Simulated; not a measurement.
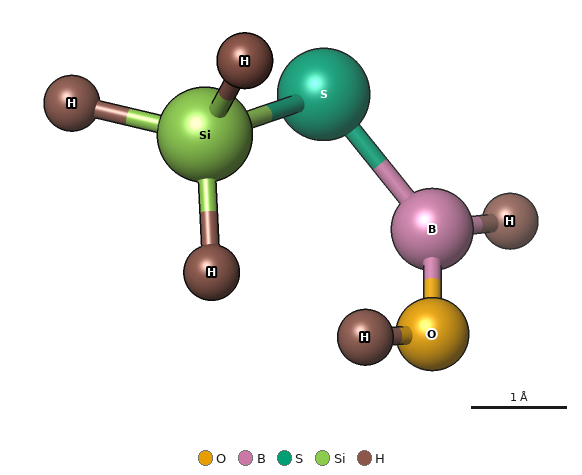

*The structure as given in the input (ball-and-stick view, seen at a tilt).*

Molecular dynamics of BSiH₅SO (part 1 of 3)

System: BSiH₅SO, SMILES OBS[SiH3].
Method: RKS PBE-d3bj/def2-SVP.

The geometry comes from this level: PBE0-D4/def2-TZVP.

**Input**
```yaml
crystal:
  periodic: [false, false, false]
  atoms:
    - {symbol: O, position_ang: [0.187428, 0.922026, -1.698167]}
    - {symbol: B, position_ang: [0.689959, 1.454019, -0.569499]}
    - {symbol: S, position_ang: [0.586990, 0.766064, 1.119035]}
    - {symbol: Si, position_ang: [-0.400999, -1.113566, 0.884320]}
    - {symbol: H, position_ang: [-0.297393, 0.097837, -1.575055]}
    - {symbol: H, position_ang: [1.266663, 2.496076, -0.644925]}
    - {symbol: H, position_ang: [0.567663, -2.235269, 0.929397]}
    - {symbol: H, position_ang: [-1.110479, -1.167217, -0.428114]}
    - {symbol: H, position_ang: [-1.401232, -1.266171, 1.966110]}
basis:
  gaussian: {orbitals: def2-SVP}
hamiltonian: {xc: {name: PBE}, dispersion: d3bj}
md: {timestep: 1 fs, n_steps: 50, ensemble: nvt_nose_hoover, temperature: 1000, initial_velocities: maxwell_boltzmann, seed: 411}
```

Hardware: 2 threads of Arm Neoverse V2, 23 GiB of memory available, shared host.

Launched with:
```bash
dft run in.yaml --threads 2 --pin off --events-out ev --progress --plain --max-ram 4352MiB
```

**Output**
```
Functional definition: PBE
  name "PBE"
  cite "Perdew, Burke & Ernzerhof, Phys. Rev. Lett. 77, 3865 (1996) doi:10.1103/PhysRevLett.77.3865"
  parent pbe
  parameter kappa = 0.804
  parameter beta = 0.06672455060314922
  exchange = pbe_x(kappa = kappa, mu = beta*pi^2/3)
  correlation = pbe_c(beta = beta)
988 factors; their error is unknown
mean field evaluation 1: about -21494.8257 eV, gradient 5.0e1 eV
mean field evaluation 2: about -21472.7202 eV, gradient 1.1e2 eV
mean field evaluation 4: about -21499.8037 eV, gradient 7.0e0 eV
mean field evaluation 8: about -21499.9527 eV, gradient 1.4e-1 eV
mean field evaluation 16: about -21499.8928 eV, gradient 6.3e-5 eV
mean field -21499.89284434 eV, -790.1064888788 hartree, gradient 6.3e-5 eV, S^2 0.000000; 0 other end points of the search recorded, 0 dependent functions left out
the calculation of the forces begins
reference -21499.89287862 eV, -790.1064901383 hartree; 24, 24 occupied and 65, 65 virtual orbitals, 988 factors
md step     0: t =     0.00 fs  T =  1000.0 K  F+E_penalty+E_count = -21500.09693140 eV  E_kin = 0.904820 eV  conserved = -21499.19211141 eV  (27 SCF iters)
these checks for a lower state are left out or cut short: starts, cluster_reference, orbital_swaps, neighbouring_geometries, increment
988 factors; their error is unknown
mean field -21499.85890054 eV, -790.1052414672 hartree, gradient 2.5e-5 eV, S^2 0.000000; 0 other end points of the search recorded, 0 dependent functions left out
the calculation of the forces begins
reference -21499.85893496 eV, -790.1052427319 hartree; 24, 24 occupied and 65, 65 virtual orbitals, 988 factors
md step     1: t =     1.00 fs  T =   964.1 K  F+E_penalty+E_count = -21500.06266906 eV  E_kin = 0.872381 eV  conserved = -21499.19028881 eV  (29 SCF iters, 3 dispersion substeps)
[... from here on the SCF iterations and repeated set-up lines of each step are left out, up to the last step ...]
md step     2: t =     2.00 fs  T =   822.4 K  F+E_penalty+E_count = -21499.92824527 eV  E_kin = 0.744087 eV  conserved = -21499.18416770 eV  (28 SCF iters, 3 dispersion substeps)
md step     3: t =     3.00 fs  T =   666.6 K  F+E_penalty+E_count = -21499.78254800 eV  E_kin = 0.603114 eV  conserved = -21499.17947314 eV  (29 SCF iters, 3 dispersion substeps)
md step     4: t =     4.00 fs  T =   573.0 K  F+E_penalty+E_count = -21499.69723492 eV  E_kin = 0.518504 eV  conserved = -21499.17883242 eV  (30 SCF iters, 3 dispersion substeps)
md step     5: t =     5.00 fs  T =   555.6 K  F+E_penalty+E_count = -21499.68371155 eV  E_kin = 0.502715 eV  conserved = -21499.18119802 eV  (29 SCF iters, 3 dispersion substeps)
md step     6: t =     6.00 fs  T =   578.0 K  F+E_penalty+E_count = -21499.70668105 eV  E_kin = 0.523027 eV  conserved = -21499.18400042 eV  (29 SCF iters, 3 dispersion substeps)
md step     7: t =     7.00 fs  T =   594.1 K  F+E_penalty+E_count = -21499.72279784 eV  E_kin = 0.537543 eV  conserved = -21499.18579711 eV  (29 SCF iters, 3 dispersion substeps)
md step     8: t =     8.00 fs  T =   571.1 K  F+E_penalty+E_count = -21499.70330514 eV  E_kin = 0.516758 eV  conserved = -21499.18732663 eV  (29 SCF iters, 3 dispersion substeps)
md step     9: t =     9.00 fs  T =   490.7 K  F+E_penalty+E_count = -21499.62980933 eV  E_kin = 0.443988 eV  conserved = -21499.18685807 eV  (29 SCF iters, 3 dispersion substeps)
md step    10: t =    10.00 fs  T =   375.9 K  F+E_penalty+E_count = -21499.52023542 eV  E_kin = 0.340123 eV  conserved = -21499.18139899 eV  (29 SCF iters, 3 dispersion substeps)
md step    11: t =    11.00 fs  T =   311.3 K  F+E_penalty+E_count = -21499.45740872 eV  E_kin = 0.281658 eV  conserved = -21499.17727406 eV  (29 SCF iters, 3 dispersion substeps)
md step    12: t =    12.00 fs  T =   356.0 K  F+E_penalty+E_count = -21499.50065784 eV  E_kin = 0.322101 eV  conserved = -21499.18035311 eV  (29 SCF iters, 3 dispersion substeps)
md step    13: t =    13.00 fs  T =   468.7 K  F+E_penalty+E_count = -21499.60752895 eV  E_kin = 0.424116 eV  conserved = -21499.18559569 eV  (29 SCF iters, 3 dispersion substeps)
md step    14: t =    14.00 fs  T =   564.0 K  F+E_penalty+E_count = -21499.69626457 eV  E_kin = 0.510341 eV  conserved = -21499.18863883 eV  (29 SCF iters, 3 dispersion substeps)
md step    15: t =    15.00 fs  T =   585.3 K  F+E_penalty+E_count = -21499.71490349 eV  E_kin = 0.529628 eV  conserved = -21499.18862962 eV  (28 SCF iters, 3 dispersion substeps)
md step    16: t =    16.00 fs  T =   531.0 K  F+E_penalty+E_count = -21499.66170285 eV  E_kin = 0.480418 eV  conserved = -21499.18530282 eV  (29 SCF iters, 3 dispersion substeps)
md step    17: t =    17.00 fs  T =   453.4 K  F+E_penalty+E_count = -21499.58649893 eV  E_kin = 0.410260 eV  conserved = -21499.18088457 eV  (30 SCF iters, 3 dispersion substeps)
md step    18: t =    18.00 fs  T =   420.4 K  F+E_penalty+E_count = -21499.55445076 eV  E_kin = 0.380387 eV  conserved = -21499.17931051 eV  (28 SCF iters, 3 dispersion substeps)
md step    19: t =    19.00 fs  T =   458.6 K  F+E_penalty+E_count = -21499.58997095 eV  E_kin = 0.414944 eV  conserved = -21499.18092648 eV  (30 SCF iters, 3 dispersion substeps)
md step    20: t =    20.00 fs  T =   543.3 K  F+E_penalty+E_count = -21499.66875581 eV  E_kin = 0.491546 eV  conserved = -21499.18390365 eV  (30 SCF iters, 3 dispersion substeps)
md step    21: t =    21.00 fs  T =   624.3 K  F+E_penalty+E_count = -21499.74409366 eV  E_kin = 0.564853 eV  conserved = -21499.18690930 eV  (29 SCF iters, 3 dispersion substeps)
md step    22: t =    22.00 fs  T =   655.0 K  F+E_penalty+E_count = -21499.77142748 eV  E_kin = 0.592650 eV  conserved = -21499.18756049 eV  (29 SCF iters, 3 dispersion substeps)
md step    23: t =    23.00 fs  T =   629.1 K  F+E_penalty+E_count = -21499.74348330 eV  E_kin = 0.569233 eV  conserved = -21499.18419432 eV  (29 SCF iters, 3 dispersion substeps)
md step    24: t =    24.00 fs  T =   594.0 K  F+E_penalty+E_count = -21499.70760600 eV  E_kin = 0.537499 eV  conserved = -21499.18120092 eV  (28 SCF iters, 3 dispersion substeps)
md step    25: t =    25.00 fs  T =   589.7 K  F+E_penalty+E_count = -21499.70446195 eV  E_kin = 0.533603 eV  conserved = -21499.18311084 eV  (29 SCF iters, 3 dispersion substeps)
md step    26: t =    26.00 fs  T =   597.0 K  F+E_penalty+E_count = -21499.71180068 eV  E_kin = 0.540168 eV  conserved = -21499.18509344 eV  (29 SCF iters, 3 dispersion substeps)
md step    27: t =    27.00 fs  T =   588.3 K  F+E_penalty+E_count = -21499.70172337 eV  E_kin = 0.532291 eV  conserved = -21499.18414601 eV  (28 SCF iters, 3 dispersion substeps)
md step    28: t =    28.00 fs  T =   570.5 K  F+E_penalty+E_count = -21499.68304538 eV  E_kin = 0.516188 eV  conserved = -21499.18284249 eV  (28 SCF iters, 3 dispersion substeps)
md step    29: t =    29.00 fs  T =   561.0 K  F+E_penalty+E_count = -21499.67279329 eV  E_kin = 0.507575 eV  conserved = -21499.18249203 eV  (28 SCF iters, 3 dispersion substeps)
md step    30: t =    30.00 fs  T =   566.3 K  F+E_penalty+E_count = -21499.67661301 eV  E_kin = 0.512444 eV  conserved = -21499.18277406 eV  (28 SCF iters, 3 dispersion substeps)
md step    31: t =    31.00 fs  T =   583.3 K  F+E_penalty+E_count = -21499.69103288 eV  E_kin = 0.527798 eV  conserved = -21499.18324745 eV  (29 SCF iters, 3 dispersion substeps)
md step    32: t =    32.00 fs  T =   602.9 K  F+E_penalty+E_count = -21499.70810795 eV  E_kin = 0.545480 eV  conserved = -21499.18414143 eV  (28 SCF iters, 3 dispersion substeps)
md step    33: t =    33.00 fs  T =   608.5 K  F+E_penalty+E_count = -21499.71295122 eV  E_kin = 0.550612 eV  conserved = -21499.18543337 eV  (29 SCF iters, 3 dispersion substeps)
md step    34: t =    34.00 fs  T =   581.2 K  F+E_penalty+E_count = -21499.68695412 eV  E_kin = 0.525923 eV  conserved = -21499.18572537 eV  (29 SCF iters, 3 dispersion substeps)
md step    35: t =    35.00 fs  T =   520.8 K  F+E_penalty+E_count = -21499.62913506 eV  E_kin = 0.471260 eV  conserved = -21499.18409697 eV  (29 SCF iters, 3 dispersion substeps)
md step    36: t =    36.00 fs  T =   457.6 K  F+E_penalty+E_count = -21499.56804319 eV  E_kin = 0.414047 eV  conserved = -21499.18162055 eV  (29 SCF iters, 3 dispersion substeps)
md step    37: t =    37.00 fs  T =   434.7 K  F+E_penalty+E_count = -21499.54437334 eV  E_kin = 0.393292 eV  conserved = -21499.18003337 eV  (30 SCF iters, 3 dispersion substeps)
md step    38: t =    38.00 fs  T =   471.5 K  F+E_penalty+E_count = -21499.57887446 eV  E_kin = 0.426600 eV  conserved = -21499.18262454 eV  (28 SCF iters, 3 dispersion substeps)
md step    39: t =    39.00 fs  T =   527.6 K  F+E_penalty+E_count = -21499.63249551 eV  E_kin = 0.477395 eV  conserved = -21499.18704628 eV  (29 SCF iters, 3 dispersion substeps)
md step    40: t =    40.00 fs  T =   536.3 K  F+E_penalty+E_count = -21499.63969361 eV  E_kin = 0.485252 eV  conserved = -21499.18813623 eV  (29 SCF iters, 3 dispersion substeps)
md step    41: t =    41.00 fs  T =   473.9 K  F+E_penalty+E_count = -21499.57932024 eV  E_kin = 0.428812 eV  conserved = -21499.18591228 eV  (29 SCF iters, 3 dispersion substeps)
md step    42: t =    42.00 fs  T =   372.8 K  F+E_penalty+E_count = -21499.48234747 eV  E_kin = 0.337322 eV  conserved = -21499.18190724 eV  (29 SCF iters, 3 dispersion substeps)
md step    43: t =    43.00 fs  T =   298.7 K  F+E_penalty+E_count = -21499.40992738 eV  E_kin = 0.270279 eV  conserved = -21499.17774314 eV  (29 SCF iters, 3 dispersion substeps)
md step    44: t =    44.00 fs  T =   315.2 K  F+E_penalty+E_count = -21499.42319990 eV  E_kin = 0.285173 eV  conserved = -21499.17727459 eV  (28 SCF iters, 3 dispersion substeps)
md step    45: t =    45.00 fs  T =   426.0 K  F+E_penalty+E_count = -21499.52698861 eV  E_kin = 0.385483 eV  conserved = -21499.18219646 eV  (29 SCF iters, 3 dispersion substeps)
md step    46: t =    46.00 fs  T =   557.2 K  F+E_penalty+E_count = -21499.64917598 eV  E_kin = 0.504130 eV  conserved = -21499.18770816 eV  (29 SCF iters, 3 dispersion substeps)
md step    47: t =    47.00 fs  T =   620.6 K  F+E_penalty+E_count = -21499.70644293 eV  E_kin = 0.561562 eV  conserved = -21499.18995993 eV  (29 SCF iters, 3 dispersion substeps)
md step    48: t =    48.00 fs  T =   578.3 K  F+E_penalty+E_count = -21499.66423997 eV  E_kin = 0.523221 eV  conserved = -21499.18860747 eV  (28 SCF iters, 3 dispersion substeps)
md step    49: t =    49.00 fs  T =   458.7 K  F+E_penalty+E_count = -21499.54854941 eV  E_kin = 0.415055 eV  conserved = -21499.18330163 eV  (28 SCF iters, 3 dispersion substeps)
these checks for a lower state are left out or cut short: starts, cluster_reference, orbital_swaps, neighbouring_geometries, increment
988 factors; their error is unknown
mean field -21499.24105692 eV, -790.0825361328 hartree, gradient 9.3e-6 eV, S^2 0.000000; 0 other end points of the search recorded, 0 dependent functions left out
the calculation of the forces begins
reference -21499.24109049 eV, -790.0825373666 hartree; 24, 24 occupied and 65, 65 virtual orbitals, 988 factors
988 factors; their error is unknown
mean field evaluation 416: about -21499.2410 eV, gradient 1.0e-1 eV
mean field -21499.24105692 eV, -790.0825361328 hartree, gradient 9.1e-6 eV, S^2 0.000000; 1 other end points of the search recorded, 0 dependent functions left out
the calculation of the forces begins
reference -21499.24109049 eV, -790.0825373666 hartree; 24, 24 occupied and 65, 65 virtual orbitals, 988 factors
md step    50: t =    50.00 fs  T =   351.6 K  F+E_penalty+E_count = -21499.44389287 eV  E_kin = 0.318164 eV  conserved = -21499.17731474 eV  (27 SCF iters, 3 dispersion substeps)
```

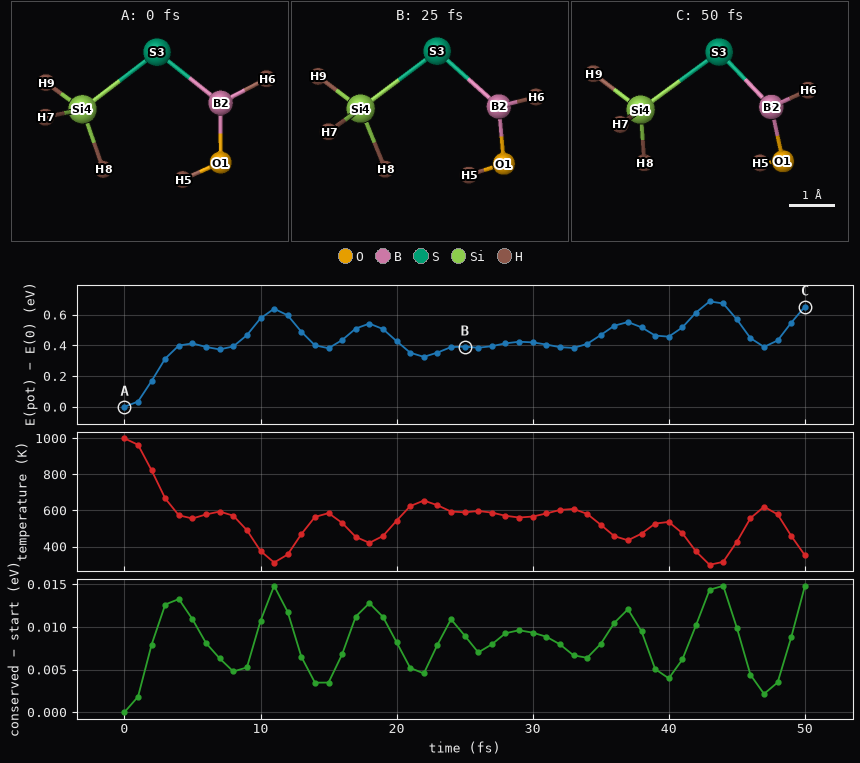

*Frames of the molecular dynamics (ball-and-stick, seen at a tilt) above the curves, on which the letters mark them.*

The trajectory kept here has 51 frames over 50 fs. The temperature starts at 1000 K, ranges from 299 to 1000 K and averages 510 K over the second half. The potential energy ends 0.653 eV above its first value. The conserved quantity stays within 0.015 eV. After an unweighted best fit of the last frame on the first, the root-mean-square displacement is 0.42 Å.

```
Total energy: -21499.44392644 eV, -790.0899914502 hartree
Atom 0 at     0.137773     1.025535    -1.687434 Å, force    -1.213445    -0.672869     0.501270 eV/Å
Atom 1 at     0.922697     1.196519    -0.591537 Å, force    -1.704476     0.028779    -0.274407 eV/Å
Atom 2 at     0.489820     0.851299     1.116117 Å, force    -0.525701    -0.769614     0.578958 eV/Å
Atom 3 at    -0.372711    -1.159694     0.878439 Å, force     2.913929    -0.419237     0.657368 eV/Å
Atom 4 at    -0.762270     0.764119    -1.345161 Å, force     0.627214    -0.117756    -0.694254 eV/Å
Atom 5 at     1.763207     1.919370    -0.757345 Å, force     2.498706     1.320655    -0.291465 eV/Å
Atom 6 at     0.933571    -2.056065     0.575083 Å, force    -1.335428     0.647011     0.128340 eV/Å
Atom 7 at    -1.401755    -1.419985    -0.072765 Å, force    -1.059544     0.033426    -1.273455 eV/Å
Atom 8 at    -0.912969    -1.589336     2.170261 Å, force    -0.201255    -0.050396     0.667644 eV/Å
Dipole moment:    -0.354838    -0.226605     0.008385 e Å
```

**Trajectory as extended XYZ (Å, eV, eV/Å), 49 of the 51 frames kept, from step=0 to step=50**
```
9
Properties=species:S:1:pos:R:3:forces:R:3 step=0 time_fs=0.0 energy=-21500.09693 temperature=1000.0
O     0.1874    0.9220   -1.6982    0.2030   0.4609  -0.4545
B     0.6900    1.4540   -0.5695   -0.0931  -0.1847   0.1125
S     0.5870    0.7661    1.1190    0.1927   0.2948   0.3063
Si   -0.4010   -1.1136    0.8843   -0.0054  -0.0492   0.0394
H    -0.2974    0.0978   -1.5751   -0.3551  -0.6240   0.1006
H     1.2667    2.4961   -0.6449    0.2425   0.4274  -0.0245
H     0.5677   -2.2353    0.9294    0.2063  -0.2749   0.0016
H    -1.1105   -1.1672   -0.4281   -0.1557   0.0041  -0.3172
H    -1.4012   -1.2662    1.9661   -0.2353  -0.0545   0.2359
9
Properties=species:S:1:pos:R:3:forces:R:3 step=1 time_fs=1.0 energy=-21500.06267 temperature=964.1
O     0.1835    0.9241   -1.7008   -0.1808  -0.1654  -0.5543
B     0.7039    1.4484   -0.5837    0.2640   0.6810   0.6362
S     0.5816    0.7661    1.1223    0.2775   0.3381   0.1331
Si   -0.3982   -1.1138    0.8859    0.7946  -0.5161   0.2400
H    -0.3357    0.1011   -1.5753    0.1110   0.0715   0.0507
H     1.2908    2.5422   -0.6056   -0.2321  -0.5505  -0.1817
H     0.5795   -2.2846    0.9236   -0.2431   0.2888  -0.0439
H    -1.1105   -1.1306   -0.3964   -0.3633  -0.0545  -0.7776
H    -1.3947   -1.2706    1.9478   -0.4279  -0.0928   0.4975
9
Properties=species:S:1:pos:R:3:forces:R:3 step=2 time_fs=2.0 energy=-21499.92824 temperature=822.4
O     0.1795    0.9262   -1.7038   -0.5330  -0.6702  -0.6168
B     0.7181    1.4434   -0.5973    0.4549   1.2799   1.1342
S     0.5763    0.7663    1.1256    0.3649   0.3767  -0.0231
Si   -0.3951   -1.1143    0.8876    1.3401  -0.8858   0.3849
H    -0.3730    0.1050   -1.5750    0.5493   0.6458   0.0125
H     1.3128    2.5831   -0.5679   -0.5482  -1.2604  -0.3769
H     0.5890   -2.3311    0.9173   -0.5709   0.7319  -0.0778
H    -1.1140   -1.0945   -0.3721   -0.5112  -0.0960  -1.1086
H    -1.3923   -1.2759    1.9343   -0.5460  -0.1218   0.6715
9
Properties=species:S:1:pos:R:3:forces:R:3 step=3 time_fs=3.0 energy=-21499.78255 temperature=666.6
O     0.1752    0.9278   -1.7072   -0.6819  -0.8463  -0.6350
B     0.7327    1.4396   -0.6099    0.4670   1.5813   1.5320
S     0.5712    0.7665    1.1288    0.4525   0.4087  -0.1606
Si   -0.3915   -1.1150    0.8894    1.5222  -1.1406   0.4162
H    -0.4050    0.1152   -1.5746    0.8017   0.8996   0.0080
H     1.3295    2.6119   -0.5339   -0.7035  -1.6752  -0.5694
H     0.5931   -2.3707    0.9103   -0.7704   1.0360  -0.1005
H    -1.1224   -1.0594   -0.3585   -0.5394  -0.1319  -1.2047
H    -1.3952   -1.2823    1.9272   -0.5482  -0.1316   0.7140
```

Run time: the run behind this (9 atoms in its input) took 58 s (wall time) on 2 threads of Arm Neoverse V2. The machine was shared, so the time is rough. The program was a development build.
